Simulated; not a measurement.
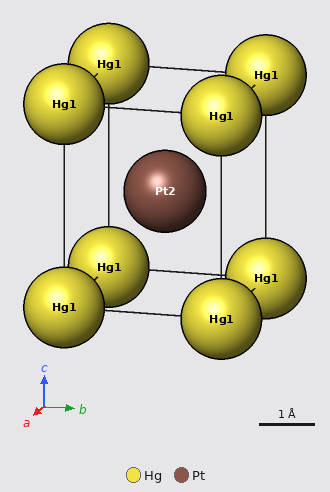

Fig. 1: The structure (spheres-only view of the cell of the calculation, seen slightly off an axis; atoms are numbered from 1 in the order of the input). An atom can appear more than once, as a periodic image.

**HgPt: single-point calculation**

- system: HgPt (P4/mmm, 2 atoms in the cell)
- method: DFT, r2SCAN, plane waves, PAW, no spin polarisation

The structure derives from an entry of the Crystallography Open Database. Figures and captions count atoms from 1; the log counts them from 0 in places.

Input file:
```yaml
crystal:
  lattice:
    - [2.9710009731, 0.0, 0.0]
    - [0.0, 2.9710009731, 0.0]
    - [0.0, 0.0, 3.8250012528]
  atoms:
    - { symbol: Hg, position: [0.0, 0.0, 0.0] }
    - { symbol: Pt, position: [0.5, 0.5, 0.5] }
basis:
  ecutwfc: 420
  ecutrho_ratio: 4
kpoints:
  mp_grid: { grid: [12, 12, 10] }
hamiltonian:
  xc: r2scan
scf:
  occupations: { method: gaussian, width: 0.05 }
  n_extra_bands: 32
output:
  forces: true
  stress: true
```

Run on 4 threads of Arm Neoverse V1, 24 GiB of memory available, shared host.

Run as:
```bash
dft run input.yaml --threads 4 --pin off --max-ram 9216MiB --backend cpu --events-out ev --progress --plain --runs-dir out
```

What the program printed:
```
Warning: basis.ecutwfc = 420 eV is below the records' recommended 500 eV, and the density's cutoff is lower with it unless basis.ecutrho_ratio is high enough to keep the records' density cutoff: compare with a run at a higher cutoff
Warning: basis.ecutrho_ratio = 4 (ecutrho = 1680 eV) is below the records' recommended 2000 eV
scf.n_extra_bands = 32 over 19 filled bands (N_el = 38.0): the run solves 51 bands
Engine: dft, aarch64-unknown-linux-gnu
Pseudopotentials: kind: paw
Pseudopotential: Hg, paw, valence charge 20, recommended cutoff 500 eV (meta_gga), Hg.paw
Pseudopotential: Pt, paw, valence charge 18, recommended cutoff 500 eV (meta_gga), Pt.paw
Functional definition: r2SCAN
  parameter k0 = 0.174
  parameter k1 = 0.065
  parameter a1 = 4.9479
  exchange = r2scan_x(k0 = k0, k1 = k1, a1 = a1)
  correlation = r2scan_c
Crystal: 2 atoms, lattice volume = 33.763 Å³
Basis set: ecut = 420 eV, 633 PW (Γ), exchange–correlation on 80×80×108 points (64 copies of the dense FFT grid, shifted against one another)
Bands: 51, of which v1, the nominal top of the filled ones, is band 19 counted from 1 (18 counted from 0)
Symmetry: 16 space group operations
Space group: P4/mmm (ITA 123), of the structure as read, at distance tolerance 3.2e-5 Å
k-points: 168 of 1440
Non-local potential: Hg, projectors of the file, l = 0: 3, l = 1: 2, l = 2: 2, l = 3: 1
Non-local potential: Pt, projectors of the file, l = 0: 3, l = 1: 2, l = 2: 2, l = 3: 1
PAW form: soft (Blöchl's): semilocal exchange-correlation on the pseudo side does not see the compensation charge
PAW frozen core: Hg, regenerated for the run's functional (the file was generated under x = pbe(κ = 0.804, μ = 0.2195149727645171), c = pbe(β = 0.06672455060314922))
PAW frozen core: Pt, regenerated for the run's functional (the file was generated under x = pbe(κ = 0.804, μ = 0.2195149727645171), c = pbe(β = 0.06672455060314922))
PAW one-centre angular grid: Hg, 590 points (default); XC on 160 Gauss nodes
PAW one-centre angular grid: Pt, 590 points (default); XC on 160 Gauss nodes
Initial density: superposition of atomic densities (neutral atoms: chi_scale 0, normalization atom), corrected by the library's trained network
Initial wavefunctions: pseudopotential atomic-orbital guess
Functional: x = r2scan, c = r2scan; τ floored in thin density (d = 2e-4 eV/Å³)
SCF iter   1: F=—  HF=-26364.598757 eV  |F-HF|=—  |Δ(HF+E_count)|=         —  Δρ=1.33e-2  dr2=5.43e-2  dr2_τ=2.52e-2  ethr=1.77e-3  ⟨swp⟩=5.6  Hψ=35068  notcnv=0  defer=3009
preconditioner: auto → Kerker (q_TF=auto, 2.783 Å⁻¹)  [metal: Δε(μ)=0.051 eV  Ē_g=34.554 eV  σ=0.050 eV  W_gap=0.45  n_scr=14 (ndim 8)  ℏωp=30.0 eV  f_vac=0.000  D(μ)=0.49/eV (n_scr^D=0)]
SCF iter   2: F=—  HF=-26364.593736 eV  |F-HF|=—  |Δ(HF+E_count)|=   5.02e-3  Δρ=6.12e-3  dr2=9.49e-3  dr2_τ=1.50e-3  ethr=1.43e-4  ⟨swp⟩=2.0  Hψ=11053  notcnv=0  defer=4228
SCF iter   3: F=—  HF=-26364.593309 eV  |F-HF|=—  |Δ(HF+E_count)|=   4.27e-4  Δρ=1.81e-3  dr2=7.22e-4  dr2_τ=7.77e-5  ethr=2.50e-5  ⟨swp⟩=2.0  Hψ=6899  notcnv=0  defer=4228
SCF iter   4: F=—  HF=-26364.593520 eV  |F-HF|=—  |Δ(HF+E_count)|=   2.11e-4  Δρ=4.16e-4  dr2=3.63e-5  dr2_τ=6.61e-6  ethr=1.90e-6  ⟨swp⟩=2.2  Hψ=5631  notcnv=0  defer=4228
SCF iter   5: F=—  HF=-26364.593568 eV  |F-HF|=—  |Δ(HF+E_count)|=   4.85e-5  Δρ=1.33e-4  dr2=4.95e-6  dr2_τ=2.67e-7  ethr=9.55e-8  ⟨swp⟩=2.0  Hψ=6026  notcnv=0  defer=4228
SCF iter   6: F=—  HF=-26364.593576 eV  |F-HF|=—  |Δ(HF+E_count)|=   7.70e-6  Δρ=3.22e-5  dr2=2.70e-7  dr2_τ=2.31e-8  ethr=1.30e-8  ⟨swp⟩=2.0  Hψ=6192  notcnv=0  defer=4228
SCF iter   7: F=-26364.593576 eV  HF=-26364.593576 eV  |F-HF|=9.52e-9  |Δ(HF+E_count)|=   3.14e-7  Δρ=1.11e-5  dr2=4.00e-8  dr2_τ=2.66e-9  ethr=2.63e-10  ⟨swp⟩=4.0  Hψ=17396  notcnv=0
SCF 1 converged in 7 iterations: F = -26364.593576 eV  dr2 = 4.00e-8
  greatest PAW one-centre occupation: 1.001 electrons in one spin orbital (limit 2), on the Hg atom at site 0 (counted from 0), in its partial waves of l = 0
```

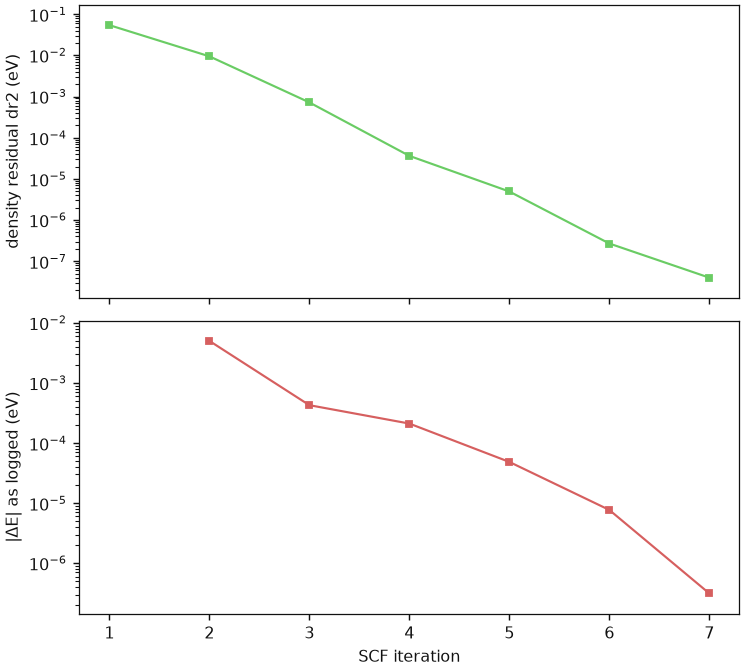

Fig. 2: Convergence of the self-consistent field: density residual dr2 and size of the energy change against the SCF iteration. The residual falls at every step.

```
SCF converged after 7 iterations
Free energy (F): -26364.593576 eV
Harris-Foulkes:  -26364.593576 eV  (|F-HF|=9.52e-9)
Internal energy: -26364.592857 eV  (E = F + TS)
E sigma→0 (E₀):  -26364.593216 eV
Entropy (-TS):   -0.000720 eV (-0.360 meV/atom)
Fermi energy:    21.219008 eV
--- Per-component energies (eV) ---
  E_band       = -463.161198
  E_kinetic    = 1245.070417
  E_local      = -3588.472539  (includes V_loc(G=0)·N_el)
  E_nonlocal   = 277.263357
  E_hartree    = 1473.627455
  E_xc         = -459.622846
  E_vxc        = -628.772807  (∫ρ·V_xc dr)
  E_paw        = -19451.189063  (= ΣΔE_a)
  E_vpaw       = -756.892230  (= ΣTr[D̂ρ^β])
  E_aug_tail   = 0.001161  (compensation charges beyond the density's cutoff)
  E_vtau       = 41.375711  (kinetic-family band-sum trace: ∫τ·v_τ [+ j·A + Jᵃ·Aᵃ] dr)
  E_ewald      = -5860.890376
  E_core_change = -0.380422  (= ΣΔE_core)
  E_smearing   = -0.000720  (= −TS)
  E_closure    = 0.000000  (closes the sum)
  Σ components = -26364.593576   (vs F -26364.593576, Δ=0.00e0)
--- Forces (eV/Å), atoms counted from 1 ---
  atom   1  Hg     0.00000000     0.00000000     0.00000000
  atom   2  Pt     0.00000000    -0.00000000    -0.00000000
  max |Σ_I F_I| component: 9.98e-29 eV/Å
--- Stress (GPa, compression-positive) ---
        7.328475      -0.000000      -0.000000
       -0.000000       7.328475      -0.000000
       -0.000000      -0.000000       7.801077
  P = ⅓ Tr σ = 7.4860 GPa (74.860 kbar)
```

Results in brief:

- outcome: converged
- space group (tolerance 0.01 Å): P4/mmm (123)
- electrons treated: 38
- free energy: −26364.5936 eV
- Fermi energy: 21.219 eV
- pressure: 7.49 GPa
- largest force (length of the vector): under 0.001 eV/Å
- wall time: 4 s (CPU time 15 s)
- peak memory: 0.53 GiB

Notes:

Settings chosen away from the usual ones: hamiltonian.xc = "r2scan", scf.n_extra_bands = 32. Warnings of the run: the cutoff is below the recommended one. Spin–orbit coupling is left out, which matters for Hg and Pt.
